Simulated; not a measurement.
# How CdSe refracts light

Cadmoselite (CdSe), hexagonal, space group P6₃mc (No. 186); a = 4.300 Å and c = 7.020 Å. The program computed the response with PBE, for independent particles, on a mesh of 15 × 15 × 7 k-points, with Gaussian lines of 0.25 eV full width. The curves follow from the dielectric function for the field across the optic axis.

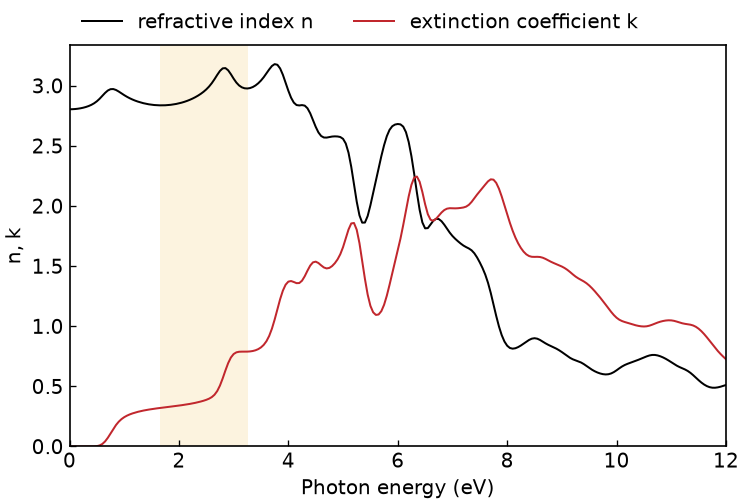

Visible light is shaded.

Excitons are missing, so measured absorption is stronger near its onset. Local fields are left out too. The gap of PBE is as a rule too small: direct transitions that show just above it here may need more energy in the real crystal.

Cost of the run (SCF and optical response, PBE, CdSe, 4 atoms, k-mesh 6×6×3, cutoff 420 eV, dense mesh 15×15×7): 2 min of wall time on 4 threads of Arm Neoverse V2, shared host.
